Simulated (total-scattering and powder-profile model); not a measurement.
# LiCoO₂: how vibrations blur the distances

LiCoO₂ (space group Fddd, No. 70), with a = 7.957 Å, b = 7.964 Å and c = 7.971 Å (computed by DFT). G(r) was computed for neutrons from the same positions with three strengths of thermal motion, and cut at Q = 35 Å⁻¹.

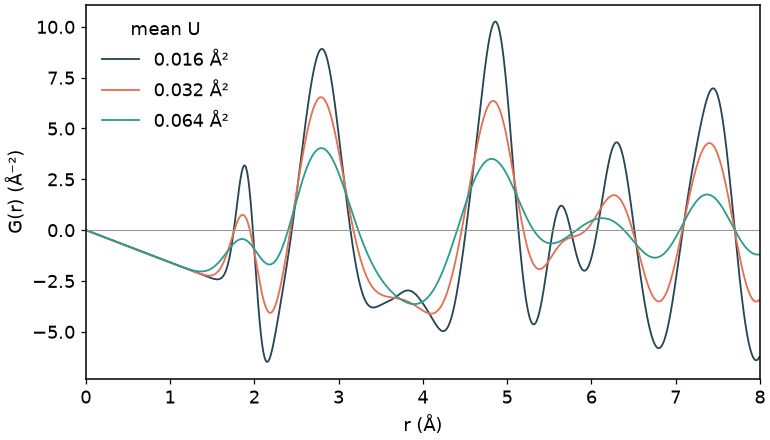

The highest peak shown, at 4.86 Å, sinks from 10.3 to 3.5 Å⁻² as the mean square displacement of the atoms (along one direction) goes from 0.016 to 0.064 Å². A pair's distance spreads by the displacements of both atoms, so its peak has the variance Uᵢ + Uⱼ; the number of pairs, and with it the area, stays. The model lets near neighbours move partly together, which keeps the first peaks sharper than the far ones. The run says nothing on whether this crystal structure is the stable one.
